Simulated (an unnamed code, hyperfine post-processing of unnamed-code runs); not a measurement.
# Reading the 7Li spectrum of LiMnPO4

Calculated values: DFT, r2SCAN, plane-wave PAW, default files (PAW set soft_2), collinear spin, scalar-relativistic (unnamed code), contact and point-dipole shifts scaled to 320 K with Θ = 0 K (a pure Curie law); spin-only moments, above the ordering temperature.

```xyz
28
Lattice="5.6966 0.0000 0.0000 1.6328 6.1193 0.0000 0.8966 1.9710 9.0657" Properties=species:S:1:pos:R:3 pbc="T T T"
Mn    2.6718    4.2457    0.7878
Mn    5.8076    3.2264    2.7563
Mn    2.4183    4.8640    6.3094
Mn    5.5541    3.8446    8.2779
P     6.7049    6.8171    8.5803
P     5.4616    5.3158    5.2131
P     2.7643    2.7746    3.8526
P     1.5210    1.2733    0.4854
O     4.1907    5.9883    5.7760
O     2.4187    4.0657    3.0440
O     4.0352    2.1021    3.2896
O     5.1937    4.9929    3.7154
O     3.0322    3.0975    5.3503
O     1.5165    1.8726    3.7212
O     5.8072    4.0247    6.0217
O     6.7094    6.2178    5.3444
O     4.7822    1.9492    7.7177
O     1.9708    2.8941    8.1155
O     2.8123    2.1300    0.4908
O     5.4136    5.9604    8.5749
O     3.4437    6.1411    1.3480
O     6.2551    5.1963    0.9502
O     6.0153    2.0711    1.0561
O     2.2106    6.0193    8.0096
Li    5.4482    6.4568    2.2038
Li    3.0997    5.9851    3.4019
Li    5.1262    2.1052    5.6638
Li    2.7777    1.6335    6.8619
```

7Li MAS at 4.7 T (77.8 MHz), 60 kHz, 320 K; contact and dipolar shift alone, no orbital or quadrupolar part; lines under 1.5 % of the strongest are left out. NMR lines, with heights relative to the strongest:

```
position (ppm)  intensity
       -1396.1        6.9
       -1358.5        4.1
        -624.7         23
        -587.0         43
         146.7        100
         184.4         82
         918.2         30
         955.9         22
        1689.6        4.1
        1727.3         12
        2498.7        1.7
```

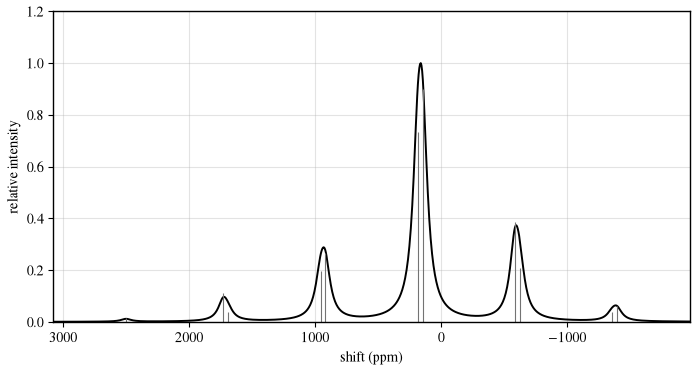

The NMR spectrum, broadened with Lorentzians of width 96 ppm; bars mark the lines.

Q: Find the isotropic shifts among the lines and assign them to the Li sites.

Sidebands are spaced by 771 ppm (the spinning rate over the resonance of 77.8 MHz). An isotropic line need not be the tallest: it is the area-weighted centre of its own family of sidebands, and the one that stays put when the rate is changed. Isotropic shifts: 184 ppm for atom 25 and the 1 atom equivalent to it (4 Mn through links of 88 to 133° (5)), reduced anisotropy 1682 ppm; 147 ppm for atom 26 and the 1 atom equivalent to it (5 Mn through links of 83° (1), 94 to 98° (2) and 122 to 130° (3)), reduced anisotropy -1322 ppm. The families' total areas stand as 1:1; where areas are equal the match rests on the calculation.

Measured cost: 2.3 min on 4 threads of Arm Neoverse V2, shared host (unnamed code, SCF and fields at the nuclei, r2SCAN, spin-polarised, LiMnPO4, 28 atoms, k-mesh 4×4×3, cutoff 500 eV).

[Logs are printed without paths, hosts, clocks, repeated set-up lines and the standing remarks that a program may print on its own settings, such as how far it seeks lower states.]

[Hosts, paths, dates, database ids (printed as entryN), source tags and the programs' standing remarks are cut or masked in the printed files.]
